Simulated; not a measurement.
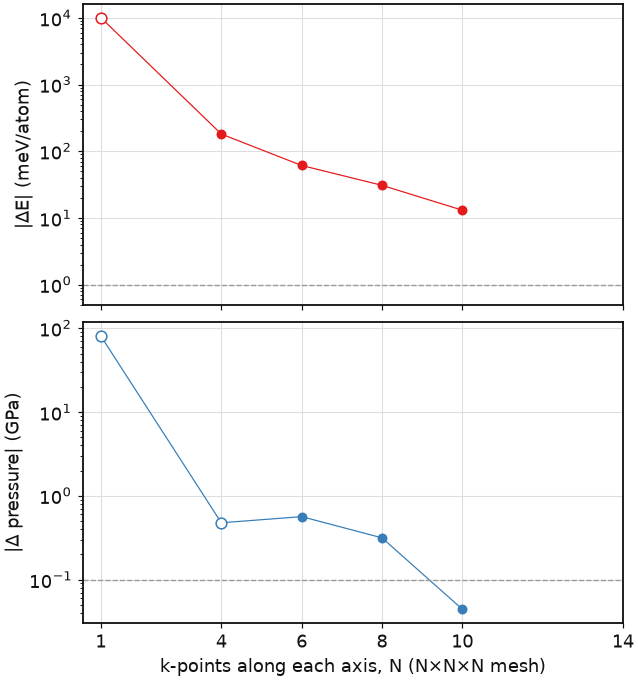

One cell, run at 6 values of the k-point mesh.
Cu (P-1, 1 atom in the cell); DFT PBEsol, scalar-relativistic, plane waves, PAW; cutoff 420 eV, Gaussian smearing of 0.1 eV.
ΔE is the free energy less its value at the densest setting, 14×14×14.
Dashed lines or grey bands mark the tolerance: 1 meV/atom and 0.1 GPa.
On logarithmic panels, open markers lie below the reference value and filled ones above.

> From which setting is the free energy converged to 1 meV/atom?

The free energy at the last setting but one, 10×10×10, is still more than 1 meV/atom from the densest setting's value, so the scan doesn't show it converged. It is off by 10000 meV/atom at 1×1×1, 61 meV/atom at 6×6×6 and 13 meV/atom at 10×10×10 (on both sides of it). The system is metallic at this level, and the Fermi surface makes the k-point sum converge slowly and unevenly.

> And the pressure, to 0.1 GPa?

The pressure is within 0.1 GPa of the densest setting's value from 10×10×10 on. It is off by 81 GPa at 1×1×1, 0.56 GPa at 6×6×6 and 0.31 GPa at 8×8×8 (on both sides of it).

Cost: 6 timed runs behind this (PBEsol single point) took 1.1 to 31 s of wall time each (median 4.4 s), on one thread of Intel Xeon at 2.5 GHz (Skylake/Cascade Lake). Launch command: `dft run input.yaml --threads 1 --pin off --max-ram 2560MiB --backend cpu --events-out ev --progress --plain --runs-dir out`. The hosts were shared, and the program was a development build.
